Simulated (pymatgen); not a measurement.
# Mo₅Si₃ with part of its Si replaced by Ge

Mo₅Si₃ in the hexagonal space group P6₃/mcm, with a = 7.320 Å and c = 5.068 Å (computed by DFT). Kinematic patterns for Ag Kα radiation (0.5609 Å), with 5 %, 40 % and 50 % of the Si atoms replaced at random by Ge. Each pattern is scaled to its strongest line.

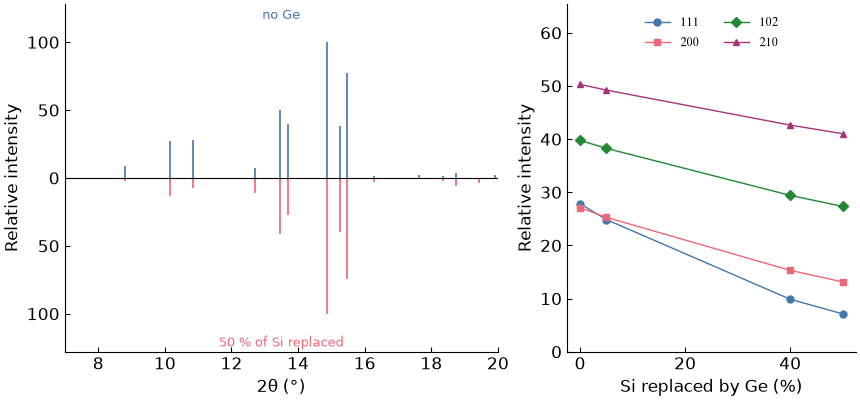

(111) at 10.85° changes most, from 28 % of the strongest line to 7 %. Ge has 32 electrons, Si 14, so the site scatters X-rays more strongly, and lines in which it adds to or cancels the other atoms grow or fade. The cell was kept fixed, so the lines stay where they are; in a real solid solution the lattice constants would change too and shift them.

Run times and hardware (pymatgen, X-ray powder pattern, Si3Mo5): 4 runs, 1.5 s each, on 1 thread of Arm Neoverse V1, shared host.
